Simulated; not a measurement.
## Al2O3: geometry relaxation (part 1 of 2)

The run: geometry relaxation of Al2O3 (10 atoms in the cell). Method and program: DFT PBE, scalar-relativistic, plane waves, PAW, no spin polarisation.

The structure derives from an entry of the Crystallography Open Database. It belongs to a series of runs on one base structure; here: cell and atoms relaxed tightly for response.

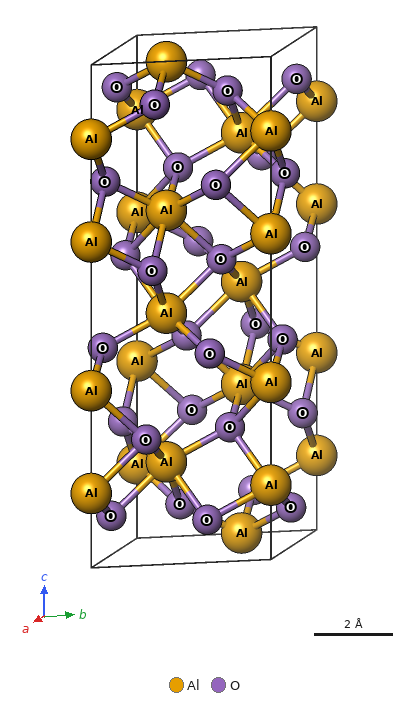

**Figure 1.** The input geometry (ball-and-stick view of the cell 3 times as large as that of the calculation, set on its symmetry axes, seen slightly off an axis). An atom can appear more than once, as a periodic image.

Summary:

```csv
quantity,value
outcome,converged
space group (tolerance 0.01 Å),R-3c (167)
electrons treated,48
free energy,−5569.6089 eV
Fermi energy,7.359 eV
gap on the k-point mesh,5.85 eV
pressure,0.00 GPa
final volume,87.61 Å³
largest force (length of the vector) at the end,under 0.001 eV/Å
final cell,"a = 5.181 Å, b = 5.181 Å, c = 5.181 Å, α = 55.30°, β = 55.30°, γ = 55.30°"
hardware,"2 threads of Intel Xeon (Granite Rapids), 64 GiB of memory available, shared host"
wall time,9.8 s (CPU time 19 s)
peak memory,0.47 GiB
```

Input file:
```yaml
crystal:
  lattice:
    - [2.4043547738, 1.3881548759, 4.3744983333]
    - [-2.4043547738, 1.3881548759, 4.3744983333]
    - [0.0, -2.7763097518, 4.3744983333]
  atoms:
    - { symbol: Al, position: [0.3521453633, 0.3521453633, 0.3521453633] }
    - { symbol: Al, position: [0.1478546367, 0.1478546367, 0.1478546367] }
    - { symbol: Al, position: [0.6478546367, 0.6478546367, 0.6478546367] }
    - { symbol: Al, position: [0.8521453633, 0.8521453633, 0.8521453633] }
    - { symbol: O, position: [0.5561715228, 0.9438284772, 0.25] }
    - { symbol: O, position: [0.25, 0.5561715228, 0.9438284772] }
    - { symbol: O, position: [0.9438284772, 0.25, 0.5561715228] }
    - { symbol: O, position: [0.4438284772, 0.0561715228, 0.75] }
    - { symbol: O, position: [0.75, 0.4438284772, 0.0561715228] }
    - { symbol: O, position: [0.0561715228, 0.75, 0.4438284772] }
basis:
  ecutwfc: 420
kpoints:
  mp_grid: { grid: [6, 6, 6] }
hamiltonian:
  xc: pbe
scf:
  occupations: { method: fixed }
output:
  forces: true
  stress: true
  eigenvalues: true
relax:
  adjacent_minimum: "off"
  f_tol: 0.001
  max_steps: 60
  cell: { stress_tol: 0.01 }
```

Command:
```bash
dft run input.yaml --threads 2 --pin off --max-ram 6144MiB --backend cpu --events-out ev --progress --plain --runs-dir out
```

Output:
```
Engine: dft, x86_64-unknown-linux-gnu
Pseudopotentials: kind: paw
Pseudopotential: Al, paw, valence charge 3, recommended cutoff 420 eV (normal), Al.paw
Pseudopotential: O, paw, valence charge 6, recommended cutoff 420 eV (normal), O.paw
Functional definition: PBE
  parameter kappa = 0.804
  parameter beta = 0.06672455060314922
  exchange = pbe_x(kappa = kappa, mu = beta*pi^2/3)
  correlation = pbe_c(beta = beta)
Crystal: 10 atoms, lattice volume = 87.602 Å³
Basis set: ecut = 420 eV, 1707 PW (Γ), exchange–correlation on 72×72×72 points (8 copies of the dense FFT grid, shifted against one another)
Bands: 34, of which v1, the nominal top of the filled ones, is band 24 counted from 1 (23 counted from 0)
Symmetry: 12 space group operations
Space group: R-3c (ITA 167), of the structure as read, at distance tolerance 4.4e-5 Å
k-points: 32 of 216
Non-local potential: Al, projectors of the file, l = 0: 2, l = 1: 2, l = 2: 1
Non-local potential: O, projectors of the file, l = 0: 2, l = 1: 2, l = 2: 1
PAW form: soft (Blöchl's): semilocal exchange-correlation on the pseudo side does not see the compensation charge
PAW one-centre angular grid: Al, 110 points (default); XC on 64 Gauss nodes
PAW one-centre angular grid: O, 110 points (default); XC on 64 Gauss nodes
Initial density: superposition of atomic densities (neutral atoms: chi_scale 0, normalization atom), corrected by the library's trained network
Initial wavefunctions: pseudopotential atomic-orbital guess
Functional: x = pbe(κ = 0.804, μ = 0.2195149727645171), c = pbe(β = 0.06672455060314922)
SCF iter   1: F=—  HF=-5569.606537 eV  |F-HF|=—  |Δ(HF+E_count)|=         —  Δρ=1.67e-3  dr2=1.28e-3  ethr=1.77e-3  ⟨swp⟩=5.1  Hψ=4334  notcnv=0  defer=226
preconditioner: auto → Resta (q_TF=auto, 2.468 Å⁻¹)  ε∞=3.5  [insulator: Δε(μ)=5.842 eV  Ē_g=17.256 eV  n_scr=20 (ndim 8)  ℏωp=27.5 eV  f_vac=0.000  ε∞_Penn≈3.5]
SCF iter   2: F=—  HF=-5569.608199 eV  |F-HF|=—  |Δ(HF+E_count)|=   1.66e-3  Δρ=8.65e-4  dr2=2.92e-4  ethr=2.66e-6  ⟨swp⟩=2.3  Hψ=2186  notcnv=0  defer=256
SCF iter   3: F=—  HF=-5569.608803 eV  |F-HF|=—  |Δ(HF+E_count)|=   6.05e-4  Δρ=2.19e-4  dr2=2.56e-5  ethr=6.08e-7  ⟨swp⟩=2.0  Hψ=1597  notcnv=0  defer=256
SCF iter   4: F=—  HF=-5569.608866 eV  |F-HF|=—  |Δ(HF+E_count)|=   6.32e-5  Δρ=4.98e-5  dr2=1.20e-6  ethr=5.34e-8  ⟨swp⟩=2.0  Hψ=1530  notcnv=0  defer=220
iter 5 did not close the SCF: its close was put off for the readings that it lacked (scf_convergence_deferred on its scf_iter line)
SCF iter   5: F=-5569.608867 eV  HF=-5569.608867 eV  |F-HF|=4.35e-8  |Δ(HF+E_count)|=   1.11e-6  Δρ=1.29e-5  dr2=7.33e-8  ethr=2.50e-9  ⟨swp⟩=2.0  Hψ=1717  notcnv=0  defer=234
SCF iter   6: F=-5569.608867 eV  HF=-5569.608867 eV  |F-HF|=1.42e-9  |Δ(HF+E_count)|=   1.35e-8  Δρ=2.32e-6  dr2=2.75e-9  ethr=1.53e-10  ⟨swp⟩=11.5  Hψ=6669  notcnv=0
SCF 1 converged in 6 iterations: F = -5569.608867 eV  dr2 = 2.75e-9
  greatest PAW one-centre occupation: 0.858 electrons in one spin orbital (limit 2), on the O atom at site 8 (counted from 0), in its partial waves of l = 0
relax step   1: F+E_penalty+E_count = -5569.60886748 eV  Δ(F+E_penalty+E_count) = +0.000e0 eV  max|allowed force component| = 5.834e-4 eV/Å  Δτ_max = 0.0000 Å  P = +0.018 GPa  Ω = 87.602 Å³  (6 SCF iters, dr2 threshold 1.00e-7 eV, accepted)
Crystal: 10 atoms, lattice volume = 87.605 Å³
Initial density: handed on by an earlier stage of this run
Initial wavefunctions: those handed on with the density
iter 1 solved again at ethr=8.25e-11 eV; its pass at ethr=3.10e-3 eV (dr2=3.96e-8 eV) is discarded
SCF iter   1: F=—  HF=-5569.608819 eV  |F-HF|=—  |Δ(HF+E_count)|=         —  Δρ=7.45e-6  dr2=3.94e-8  ethr=8.25e-11  ⟨swp⟩=2.2  Hψ=3896  notcnv=0
preconditioner: auto → Resta (q_TF=auto, 2.468 Å⁻¹)  ε∞=3.5  [insulator: Δε(μ)=5.850 eV  Ē_g=17.233 eV  n_scr=20 (ndim 8)  ℏωp=27.5 eV  f_vac=0.000  ε∞_Penn≈3.5]
SCF iter   2: F=—  HF=-5569.608852 eV  |F-HF|=—  |Δ(HF+E_count)|=   3.29e-5  Δρ=2.09e-6  dr2=3.14e-9  ethr=8.21e-11  ⟨swp⟩=2.0  Hψ=1725  notcnv=0
SCF iter   3: F=-5569.608852 eV  HF=-5569.608852 eV  |F-HF|=1.75e-10  |Δ(HF+E_count)|=  5.43e-10  Δρ=1.06e-6  dr2=9.38e-10  ethr=2.21e-12  ⟨swp⟩=5.0  Hψ=4100  notcnv=0
SCF 2 converged in 3 iterations: F = -5569.608852 eV  dr2 = 9.38e-10
  greatest PAW one-centre occupation: 0.858 electrons in one spin orbital (limit 2), on the O atom at site 9 (counted from 0), in its partial waves of l = 0
relax step   2: F+E_penalty+E_count = -5569.60885171 eV  Δ(F+E_penalty+E_count) = +1.577e-5 eV  max|allowed force component| = 5.430e-4 eV/Å  Δτ_max = 0.0000 Å  P = +0.010 GPa  Ω = 87.605 Å³  energy of the carried Pulay correction = -1.605e-5 eV  (3 SCF iters, dr2 threshold 1.06e-9 eV, accepted)
Initial wavefunctions: pseudopotential atomic-orbital guess (no wavefunctions were taken with the density)
iter 1 solved again at ethr=2.24e-8 eV; its pass at ethr=3.10e-3 eV (dr2=1.07e-5 eV) is discarded
SCF iter   1: F=—  HF=-5569.608834 eV  |F-HF|=—  |Δ(HF+E_count)|=         —  Δρ=1.27e-6  dr2=9.94e-10  ethr=2.24e-8  ⟨swp⟩=3.0  Hψ=7204  notcnv=0  defer=250
preconditioner: auto → Resta (q_TF=auto, 2.468 Å⁻¹)  ε∞=3.5  [insulator: Δε(μ)=5.850 eV  Ē_g=17.262 eV  n_scr=20 (ndim 8)  ℏωp=27.5 eV  f_vac=0.000  ε∞_Penn≈3.5]
SCF iter   2: F=—  HF=-5569.608865 eV  |F-HF|=—  |Δ(HF+E_count)|=   3.13e-5  Δρ=9.18e-7  dr2=5.56e-10  ethr=2.07e-12  ⟨swp⟩=3.0  Hψ=2287  notcnv=0  defer=238
SCF iter   3: F=—  HF=-5569.608865 eV  |F-HF|=—  |Δ(HF+E_count)|=  3.64e-12  Δρ=3.66e-7  dr2=1.40e-10  ethr=1.16e-12  ⟨swp⟩=2.9  Hψ=1740  notcnv=0  defer=238
SCF iter   4: F=—  HF=-5569.608865 eV  |F-HF|=—  |Δ(HF+E_count)|=  1.09e-11  Δρ=1.21e-7  dr2=5.72e-12  ethr=1.00e-12  ⟨swp⟩=2.0  Hψ=1531  notcnv=0  defer=238
SCF iter   5: F=-5569.608865 eV  HF=-5569.608865 eV  |F-HF|=0.00e0  |Δ(HF+E_count)|=  3.64e-12  Δρ=6.17e-8  dr2=2.26e-12  ethr=1.00e-12  ⟨swp⟩=14.6  Hψ=6909  notcnv=0
SCF 3 converged in 5 iterations: F = -5569.608865 eV  dr2 = 2.26e-12
relax step   3: F+E_penalty+E_count = -5569.60886546 eV  Δ(F+E_penalty+E_count) = -1.375e-5 eV  max|allowed force component| = 5.284e-4 eV/Å  Δτ_max = 0.0000 Å  P = +0.010 GPa  Ω = 87.605 Å³  stress off target by 1.01e-2 GPa  SCF on the basis re-selected at this cell (its energy is not comparable with the rows above)  (5 SCF iters)
basis re-selected at this cell: Δ(F+E_penalty+E_count) = -1.375e-5 eV, ΔP = +0.000 GPa vs the last step (what re-selecting the basis moved, of the pressure what is left beyond the Pulay correction that the steps carried, after the strain that the cell walked since its last selection, with what the two solves' SCF thresholds leave and, on support functions, any second-order correction that the steps lacked; it is no measure of the basis error at this ecutwfc). This SCF's stress stands 1.01e-2 GPa from its target on what of the cell is left free (relax.cell.stress_tol is 1.00e-2 GPa) and its largest allowed force component is 5.28e-4 eV/Å (relax.f_tol is 1.00e-3 eV/Å): not within both, so this SCF does not close the relaxation
Crystal: 10 atoms, lattice volume = 87.609 Å³
iter 1 solved again at ethr=1.51e-10 eV; its pass at ethr=3.10e-3 eV (dr2=7.25e-8 eV) is discarded
SCF iter   1: F=—  HF=-5569.608812 eV  |F-HF|=—  |Δ(HF+E_count)|=         —  Δρ=9.48e-6  dr2=7.03e-8  ethr=1.51e-10  ⟨swp⟩=2.5  Hψ=4049  notcnv=0
SCF iter   2: F=—  HF=-5569.608845 eV  |F-HF|=—  |Δ(HF+E_count)|=   3.28e-5  Δρ=2.56e-6  dr2=5.86e-9  ethr=1.46e-10  ⟨swp⟩=2.1  Hψ=1562  notcnv=0
SCF iter   3: F=—  HF=-5569.608845 eV  |F-HF|=—  |Δ(HF+E_count)|=   1.56e-9  Δρ=1.22e-6  dr2=1.51e-9  ethr=1.22e-11  ⟨swp⟩=2.0  Hψ=1541  notcnv=0
SCF iter   4: F=-5569.608845 eV  HF=-5569.608845 eV  |F-HF|=2.36e-11  |Δ(HF+E_count)|=  1.97e-10  Δρ=2.01e-7  dr2=3.05e-11  ethr=1.00e-12  ⟨swp⟩=4.0  Hψ=4395  notcnv=0
SCF 4 converged in 4 iterations: F = -5569.608845 eV  dr2 = 3.05e-11
relax step   4: F+E_penalty+E_count = -5569.60884522 eV  Δ(F+E_penalty+E_count) = +2.023e-5 eV  max|allowed force component| = 3.117e-4 eV/Å  Δτ_max = 0.0000 Å  P = -0.000 GPa  Ω = 87.609 Å³  energy of the carried Pulay correction = -2.038e-5 eV  (4 SCF iters, dr2 threshold 2.56e-10 eV, accepted)
iter 1 solved again at ethr=2.27e-8 eV; its pass at ethr=3.10e-3 eV (dr2=1.09e-5 eV) is discarded
SCF iter   1: F=—  HF=-5569.608826 eV  |F-HF|=—  |Δ(HF+E_count)|=         —  Δρ=7.87e-7  dr2=3.19e-10  ethr=2.27e-8  ⟨swp⟩=3.0  Hψ=7200  notcnv=0  defer=250
eigensolver tolerance schedule: the retry pair's looser diagonalisation over-reported the residual by 34130.19 of it (diagonalisation noise at 0.33 of the residual, at the tolerance the schedule requests for it); recorded, not acted on — ethr = c·dr2/N_el stays at c = 1.0e-1
SCF iter   2: F=—  HF=-5569.608859 eV  |F-HF|=—  |Δ(HF+E_count)|=   3.34e-5  Δρ=5.82e-7  dr2=1.61e-10  ethr=1.00e-12  ⟨swp⟩=3.0  Hψ=2349  notcnv=0  defer=238
SCF iter   3: F=—  HF=-5569.608859 eV  |F-HF|=—  |Δ(HF+E_count)|=  2.73e-12  Δρ=3.38e-7  dr2=5.20e-11  ethr=1.00e-12  ⟨swp⟩=1.0  Hψ=957  notcnv=0  defer=238
SCF iter   4: F=—  HF=-5569.608859 eV  |F-HF|=—  |Δ(HF+E_count)|=  3.73e-11  Δρ=8.81e-8  dr2=5.05e-12  ethr=1.00e-12  ⟨swp⟩=1.0  Hψ=957  notcnv=0  defer=238
SCF iter   5: F=-5569.608859 eV  HF=-5569.608859 eV  |F-HF|=2.73e-12  |Δ(HF+E_count)|=  5.46e-12  Δρ=1.55e-8  dr2=1.35e-13  ethr=1.00e-12  ⟨swp⟩=14.6  Hψ=7163  notcnv=0
SCF 5 converged in 5 iterations: F = -5569.608859 eV  dr2 = 1.35e-13
relax step   5: F+E_penalty+E_count = -5569.60885897 eV  Δ(F+E_penalty+E_count) = -1.374e-5 eV  max|allowed force component| = 3.110e-4 eV/Å  Δτ_max = 0.0000 Å  P = -0.000 GPa  Ω = 87.609 Å³  stress off target by 1.25e-3 GPa  SCF on the basis re-selected at this cell (its energy is not comparable with the rows above)  (5 SCF iters)
```

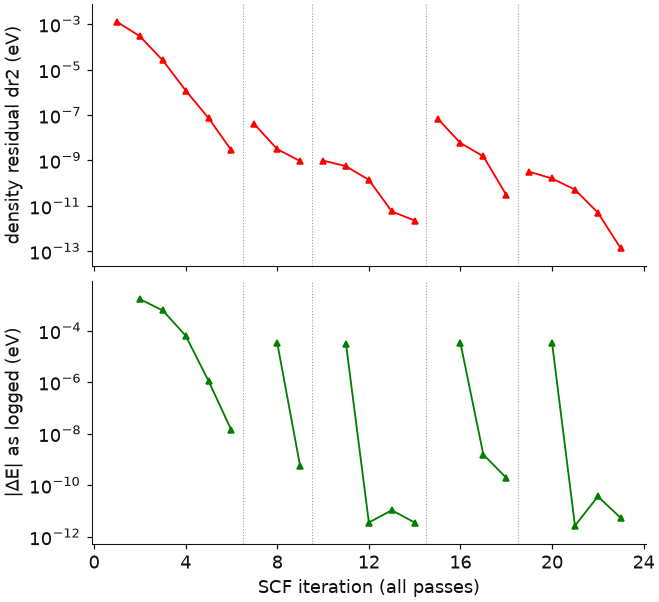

**Figure 2.** Convergence of the self-consistent field: density residual dr2 and size of the energy change against the SCF iteration. The dotted lines part the SCF passes of the relaxation: geometry steps, rejected trials and re-solves on a re-selected basis. The 5 passes take 3 to 6 iterations each, 23 in all.

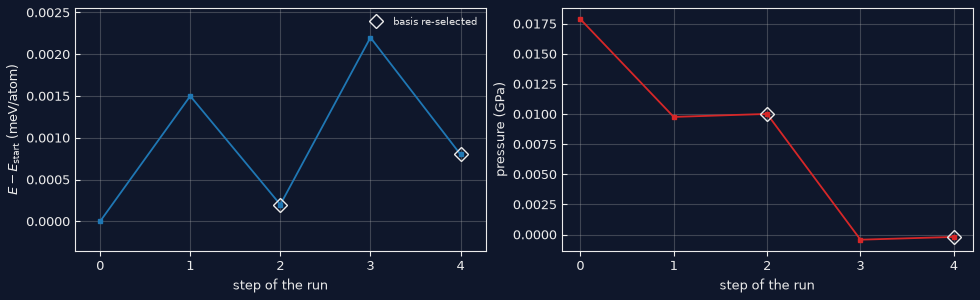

**Figure 3.** Progress of the relaxation, step by step (the first geometry is step 0 here and step 1 in the log). After 2 geometry steps the energy has risen by next to nothing (0.0 meV per atom). The largest force component goes from 0.00058 to 0.00031 eV/Å. The pressure goes from 0.02 to 0.00 GPa. 1 further SCF at an unchanged geometry re-selected the plane-wave basis for the new cell. The atoms keep their places (all moves are under 0.005 Å). The lattice vectors keep their values. The space group stays R-3c (No. 167). The energy change given includes the shifts at the re-selections in mid-walk, which come without any move. A last SCF at the same geometry on a re-selected plane-wave basis shifts the energy by next to nothing (0.0 meV per atom).
